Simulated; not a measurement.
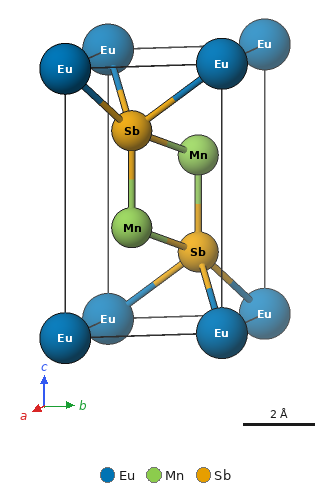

*The structure (ball-and-stick view of the cell of the calculation, seen slightly off an axis). An atom can appear more than once, as a periodic image.*

## Single-point calculation, with input and output: EuMn2Sb2 (part 1 of 2)

EuMn2Sb2 (5 atoms in the cell), computed with DFT PBEsol, scalar-relativistic, plane waves, PAW, spin-polarised.

The structure derives from an entry of the Crystallography Open Database. Figures and captions count atoms from 1; the log counts them from 0 in places.

Log
```
Eu: projections on atomic orbitals take those of the free atom [Kr 4d10] 4f7 5s2 5p6 5d0 6s2, of charge +0.00 (hamiltonian.pseudopotentials.projection_atoms); the dataset's partial waves leave at most 1.0e-3 of an orbital's norm unspanned inside its sphere
Engine: dft, aarch64-unknown-linux-gnu
Pseudopotentials: kind: paw
Pseudopotential: Eu, paw, valence charge 17, recommended cutoff 420 eV (normal), Eu.paw
Pseudopotential: Mn, paw, valence charge 15, recommended cutoff 420 eV (normal), Mn.paw
Pseudopotential: Sb, paw, valence charge 15, recommended cutoff 420 eV (normal), Sb.paw
Functional definition: PBEsol
  exchange = pbesol_x
  correlation = pbesol_c
Crystal: 5 atoms, lattice volume = 139.931 Å³
Basis set: ecut = 420 eV, 2719 PW (Γ), exchange–correlation on 64×64×108 points (8 copies of the dense FFT grid, shifted against one another)
Bands: 55, of which v1, the nominal top of the filled ones, is band 39 counted from 1 (38 counted from 0)
Symmetry: 12 space group operations
Space group: P-3m1 (ITA 164), of the structure as read, at distance tolerance 5.2e-5 Å
Magnetic group: BNS 164.85 (UNI 1315), of the structure as read, at distance tolerance 5.2e-5 Å
k-points: 24 of 144
Non-local potential: Eu, projectors of the file, l = 0: 3, l = 1: 2, l = 2: 2, l = 3: 3
Non-local potential: Mn, projectors of the file, l = 0: 3, l = 1: 2, l = 2: 3, l = 3: 1
Non-local potential: Sb, projectors of the file, l = 0: 2, l = 1: 2, l = 2: 2, l = 3: 2
PAW form: soft (Blöchl's): semilocal exchange-correlation on the pseudo side does not see the compensation charge
PAW frozen core: Eu, regenerated for the run's functional, and the local potential with it (the file was generated under x = pbe(κ = 0.804, μ = 0.2195149727645171), c = pbe(β = 0.06672455060314922))
PAW frozen core: Mn, regenerated for the run's functional, and the local potential with it (the file was generated under x = pbe(κ = 0.804, μ = 0.2195149727645171), c = pbe(β = 0.06672455060314922))
PAW frozen core: Sb, regenerated for the run's functional, and the local potential with it (the file was generated under x = pbe(κ = 0.804, μ = 0.2195149727645171), c = pbe(β = 0.06672455060314922))
PAW one-centre angular grid: Eu, 590 points (default); XC on 64 Gauss nodes
PAW one-centre angular grid: Mn, 590 points (default); XC on 64 Gauss nodes
PAW one-centre angular grid: Sb, 590 points (default); XC on 64 Gauss nodes
Initial density: superposition of atomic densities (chi_scale 0.1, normalization cell)
Starting moments: Σ|m| = 14 μB on 3 of 5 sites
Initial wavefunctions: pseudopotential atomic-orbital guess
Functional: x = pbesol(κ = 0.804, μ = 0.12345679012345678), c = pbesol(β = 0.046)
SCF iter   1: F=—  HF=-29216.191399 eV  |F-HF|=—  |Δ(HF+E_count)|=         —  Δρ=1.76e-1 (↑1.76e-1 ↓1.30e-1)  dr2=4.88e0  dr2_m=2.97e1  M=15.053 μB ∫|m|=15.254 μB  β_m=1.00  ethr=3.10e-3  ⟨swp⟩=6.3  Hψ=9462  notcnv=0  defer=2
preconditioner: auto → Kerker (q_TF=auto, 2.470 Å⁻¹)  [metal: Δε(μ)=0.011 eV  Ē_g=6.680 eV  σ=0.100 eV  W_gap=0.06  n_scr=36 (ndim 8)  ℏωp=18.8 eV  f_vac=0.007  D(μ)=10.06/eV (n_scr^D=110)]
spin=Collinear: Kerker preconditioning applied to the charge; magnetization (m = ρ↑ − ρ↓) channel mixes plain (no charge-response kernel on spin).
SCF iter   2: F=—  HF=-29208.108334 eV  |F-HF|=—  |Δ(HF+E_count)|=    8.08e0  Δρ=2.93e-2 (↑2.93e-2 ↓2.07e-2)  dr2=6.05e-1  dr2_m=6.86e-1  M=15.572 μB ∫|m|=15.800 μB  β_m=1.00  ethr=3.10e-3  ⟨swp⟩=3.1  Hψ=6288  notcnv=0  defer=184
SCF iter   3: F=—  HF=-29213.238393 eV  |F-HF|=—  |Δ(HF+E_count)|=    5.13e0  Δρ=8.71e-3 (↑8.71e-3 ↓7.44e-3)  dr2=3.01e-1  dr2_m=2.58e-2  M=15.636 μB ∫|m|=15.860 μB  β_m=1.00  ethr=7.86e-4  ⟨swp⟩=3.1  Hψ=5213  notcnv=0  defer=174
SCF iter   4: F=—  HF=-29215.753287 eV  |F-HF|=—  |Δ(HF+E_count)|=    2.51e0  Δρ=3.86e-2 (↑3.86e-2 ↓1.23e-2)  dr2=3.01e0  dr2_m=5.45e-1  M=14.825 μB ∫|m|=15.054 μB  β_m=0.30  ethr=3.90e-4  ⟨swp⟩=2.8  Hψ=5151  notcnv=0  defer=166
SCF iter   5: F=—  HF=-29217.391154 eV  |F-HF|=—  |Δ(HF+E_count)|=    1.64e0  Δρ=1.10e-1 (↑1.10e-1 ↓3.77e-2)  dr2=2.86e1  dr2_m=3.94e0  M=13.003 μB ∫|m|=13.268 μB  β_m=0.30  ethr=3.90e-4  ⟨swp⟩=2.8  Hψ=5106  notcnv=0  defer=157
SCF iter   6: F=—  HF=-29218.352227 eV  |F-HF|=—  |Δ(HF+E_count)|=   9.61e-1  Δρ=1.57e-1 (↑1.57e-1 ↓5.47e-2)  dr2=6.68e1  dr2_m=6.46e0  M=11.567 μB ∫|m|=11.872 μB  β_m=0.30  ethr=3.90e-4  ⟨swp⟩=2.2  Hψ=4670  notcnv=0  defer=157
SCF iter   7: F=—  HF=-29217.951443 eV  |F-HF|=—  |Δ(HF+E_count)|=   4.01e-1  Δρ=3.72e-2 (↑2.17e-2 ↓3.72e-2)  dr2=5.85e0  dr2_m=2.82e-1  M=14.110 μB ∫|m|=14.358 μB  β_m=1.00  ethr=3.90e-4  ⟨swp⟩=2.8  Hψ=4836  notcnv=0  defer=160
SCF iter   8: F=—  HF=-29218.000463 eV  |F-HF|=—  |Δ(HF+E_count)|=   4.90e-2  Δρ=5.65e-2 (↑5.65e-2 ↓3.01e-2)  dr2=1.44e1  dr2_m=3.03e-1  M=13.487 μB ∫|m|=13.755 μB  β_m=0.30  ethr=3.90e-4  ⟨swp⟩=2.2  Hψ=4011  notcnv=0  defer=160
SCF iter   9: F=—  HF=-29218.228159 eV  |F-HF|=—  |Δ(HF+E_count)|=   2.28e-1  Δρ=6.70e-2 (↑6.70e-2 ↓3.44e-2)  dr2=1.93e1  dr2_m=4.71e-1  M=13.176 μB ∫|m|=13.451 μB  β_m=0.30  ethr=3.90e-4  ⟨swp⟩=1.9  Hψ=2787  notcnv=0  defer=160
SCF iter  10: F=—  HF=-29218.336994 eV  |F-HF|=—  |Δ(HF+E_count)|=   1.09e-1  Δρ=7.24e-2 (↑7.24e-2 ↓3.97e-2)  dr2=2.37e1  dr2_m=4.52e-1  M=12.923 μB ∫|m|=13.204 μB  β_m=0.30  ethr=3.90e-4  ⟨swp⟩=2.1  Hψ=3314  notcnv=0  defer=156
SCF iter  11: F=—  HF=-29218.135437 eV  |F-HF|=—  |Δ(HF+E_count)|=   2.02e-1  Δρ=3.81e-2 (↑2.82e-2 ↓3.81e-2)  dr2=5.76e-1  dr2_m=1.36e0  M=14.814 μB ∫|m|=15.058 μB  β_m=1.00  ethr=3.90e-4  ⟨swp⟩=2.5  Hψ=3618  notcnv=0  defer=156
SCF iter  12: F=—  HF=-29217.920479 eV  |F-HF|=—  |Δ(HF+E_count)|=   2.15e-1  Δρ=1.66e-2 (↑1.66e-2 ↓1.44e-2)  dr2=2.10e-1  dr2_m=2.73e-1  M=15.632 μB ∫|m|=15.860 μB  β_m=1.00  ethr=3.90e-4  ⟨swp⟩=2.1  Hψ=4785  notcnv=0  defer=157
SCF iter  13: F=—  HF=-29218.112041 eV  |F-HF|=—  |Δ(HF+E_count)|=   1.92e-1  Δρ=1.06e-2 (↑1.06e-2 ↓6.71e-3)  dr2=3.69e-1  dr2_m=4.27e-2  M=15.852 μB ∫|m|=16.080 μB  β_m=0.30  ethr=2.72e-4  ⟨swp⟩=1.9  Hψ=3028  notcnv=0  defer=157
Mixer restart at iter 13: flushing history
spin-set hold released at iteration 13 (site moments contracting): the magnetisation degrees of freedom join the quasi-Newton model from the next iteration; the mixer history was flushed
SCF iter  14: F=—  HF=-29218.353262 eV  |F-HF|=—  |Δ(HF+E_count)|=   2.41e-1  Δρ=3.01e-2 (↑3.01e-2 ↓8.66e-3)  dr2=1.75e0  dr2_m=3.15e-1  M=15.032 μB ∫|m|=15.268 μB  β_m=0.27  ethr=2.72e-4  ⟨swp⟩=2.7  Hψ=4493  notcnv=0  defer=161
SCF iter  15: F=—  HF=-29218.454716 eV  |F-HF|=—  |Δ(HF+E_count)|=   1.01e-1  Δρ=1.76e-2 (↑1.76e-2 ↓8.78e-3)  dr2=7.82e-1  dr2_m=1.14e-1  M=15.992 μB ∫|m|=16.214 μB  β_m=0.11  ethr=2.72e-4  ⟨swp⟩=2.9  Hψ=5267  notcnv=0  defer=160
SCF iter  16: F=—  HF=-29218.483861 eV  |F-HF|=—  |Δ(HF+E_count)|=   2.91e-2  Δρ=1.36e-2 (↑1.36e-2 ↓7.01e-3)  dr2=4.83e-1  dr2_m=7.09e-2  M=15.945 μB ∫|m|=16.169 μB  β_m=0.64  ethr=2.72e-4  ⟨swp⟩=2.3  Hψ=3180  notcnv=0  defer=159
SCF iter  17: F=—  HF=-29218.563531 eV  |F-HF|=—  |Δ(HF+E_count)|=   7.97e-2  Δρ=9.72e-3 (↑9.72e-3 ↓5.39e-3)  dr2=2.87e-1  dr2_m=3.66e-2  M=15.953 μB ∫|m|=16.172 μB  β_m=0.62  ethr=2.72e-4  ⟨swp⟩=2.8  Hψ=3894  notcnv=0  defer=157
SCF iter  18: F=—  HF=-29218.563421 eV  |F-HF|=—  |Δ(HF+E_count)|=   1.10e-4  Δρ=9.96e-3 (↑9.96e-3 ↓3.54e-3)  dr2=2.20e-1  dr2_m=3.61e-2  M=15.934 μB ∫|m|=16.154 μB  β_m=0.43  ethr=2.72e-4  ⟨swp⟩=1.5  Hψ=2824  notcnv=0  defer=153
SCF iter  19: F=—  HF=-29218.553780 eV  |F-HF|=—  |Δ(HF+E_count)|=   9.64e-3  Δρ=6.55e-3 (↑6.55e-3 ↓2.38e-3)  dr2=1.04e-1  dr2_m=1.53e-2  M=15.893 μB ∫|m|=16.113 μB  β_m=0.24  ethr=2.72e-4  ⟨swp⟩=1.9  Hψ=2826  notcnv=0  defer=153
SCF iter  20: F=—  HF=-29218.550022 eV  |F-HF|=—  |Δ(HF+E_count)|=   3.76e-3  Δρ=4.41e-3 (↑4.41e-3 ↓1.47e-3)  dr2=4.65e-2  dr2_m=6.75e-3  M=15.856 μB ∫|m|=16.077 μB  β_m=0.14  ethr=1.35e-4  ⟨swp⟩=1.5  Hψ=2605  notcnv=0  defer=151
SCF iter  21: F=—  HF=-29218.547547 eV  |F-HF|=—  |Δ(HF+E_count)|=   2.47e-3  Δρ=1.01e-3 (↑1.01e-3 ↓4.39e-4)  dr2=3.31e-3  dr2_m=3.37e-4  M=15.797 μB ∫|m|=16.018 μB  β_m=0.12  ethr=6.04e-5  ⟨swp⟩=1.7  Hψ=2875  notcnv=0  defer=151
SCF iter  22: F=—  HF=-29218.547424 eV  |F-HF|=—  |Δ(HF+E_count)|=   1.24e-4  Δρ=5.78e-4 (↑5.78e-4 ↓2.26e-4)  dr2=4.30e-4  dr2_m=1.42e-4  M=15.768 μB ∫|m|=15.989 μB  β_m=0.30  ethr=4.29e-6  ⟨swp⟩=1.1  Hψ=2603  notcnv=0  defer=151
SCF iter  23: F=—  HF=-29218.547432 eV  |F-HF|=—  |Δ(HF+E_count)|=   8.40e-6  Δρ=1.36e-4 (↑1.07e-4 ↓1.36e-4)  dr2=1.14e-4  dr2_m=6.69e-6  M=15.779 μB ∫|m|=16.001 μB  β_m=0.47  ethr=5.59e-7  ⟨swp⟩=1.6  Hψ=2584  notcnv=0  defer=151
SCF iter  24: F=—  HF=-29218.547443 eV  |F-HF|=—  |Δ(HF+E_count)|=   1.07e-5  Δρ=1.14e-4 (↑1.14e-4 ↓5.64e-5)  dr2=1.50e-5  dr2_m=5.69e-6  M=15.775 μB ∫|m|=15.996 μB  β_m=0.44  ethr=1.48e-7  ⟨swp⟩=1.2  Hψ=2526  notcnv=0  defer=151
SCF iter  25: F=—  HF=-29218.547441 eV  |F-HF|=—  |Δ(HF+E_count)|=   2.06e-6  Δρ=7.36e-5 (↑7.36e-5 ↓4.25e-5)  dr2=1.93e-5  dr2_m=1.88e-6  M=15.778 μB ∫|m|=15.999 μB  β_m=0.42  ethr=1.95e-8  ⟨swp⟩=2.1  Hψ=3348  notcnv=0  defer=154
SCF iter  26: F=—  HF=-29218.547441 eV  |F-HF|=—  |Δ(HF+E_count)|=   4.16e-8  Δρ=2.41e-5 (↑1.95e-5 ↓2.41e-5)  dr2=2.84e-6  dr2_m=2.05e-7  M=15.777 μB ∫|m|=15.998 μB  β_m=0.61  ethr=1.95e-8  ⟨swp⟩=1.0  Hψ=2485  notcnv=0  defer=154
SCF iter  27: F=—  HF=-29218.547441 eV  |F-HF|=—  |Δ(HF+E_count)|=   3.69e-7  Δρ=1.00e-5 (↑6.80e-6 ↓1.00e-5)  dr2=3.43e-7  dr2_m=2.77e-8  M=15.776 μB ∫|m|=15.998 μB  β_m=0.53  ethr=3.69e-9  ⟨swp⟩=1.4  Hψ=2543  notcnv=0  defer=154
iter 28 met the thresholds in force, and the SCF goes on: an eigenvalue changes by 1.06 meV, over its tolerance of 0.50 meV (output.eigenvalues, Limitations)
SCF iter  28: F=-29218.547441 eV  HF=-29218.547441 eV  |F-HF|=1.86e-8  |Δ(HF+E_count)|=   9.93e-8  Δρ=4.14e-6 (↑3.40e-6 ↓4.14e-6)  dr2=7.34e-8  dr2_m=7.77e-9  M=15.776 μB ∫|m|=15.998 μB  β_m=0.77  ethr=1.30e-10  ⟨swp⟩=10.7  Hψ=12070  notcnv=0
SCF iter  29: F=-29218.547441 eV  HF=-29218.547441 eV  |F-HF|=2.36e-9  |Δ(HF+E_count)|=   1.82e-8  Δρ=1.14e-6 (↑1.14e-6 ↓9.53e-7)  dr2=7.11e-9  dr2_m=5.36e-10  M=15.776 μB ∫|m|=15.998 μB  ethr=9.53e-11  ⟨swp⟩=2.5  Hψ=7889  notcnv=0
SCF 1 converged in 29 iterations: F = -29218.547441 eV  dr2 = 7.11e-9
  greatest PAW one-centre occupation: 1.003 electrons in one spin orbital (limit 2), on the Mn atom at site 2 (counted from 0), in its partial waves of l = 1
```

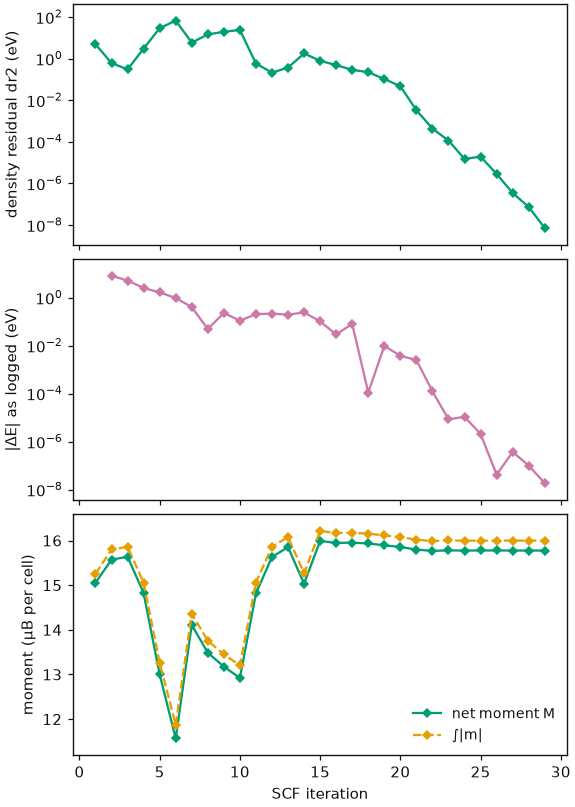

*Convergence of the self-consistent field: density residual dr2, size of the energy change and magnetic moment against the SCF iteration.*

The residual falls unevenly and jumps up by a factor of two or more 5 times on the way down. The net moment goes from 15.1 to 15.8 μB per cell, with excursions between 11.6 and 16.0 on the way.

Timing: the PBEsol single point behind this (5 atoms in its input) took 9.5 s (wall time) on 8 threads of Arm Neoverse V2, with a peak memory of 0.9 GiB. The command was `dft run input.yaml --threads 8 --pin off --max-ram 14336MiB --backend cpu --events-out ev --progress --plain --runs-dir out`. The host was shared, and the program was a development build.
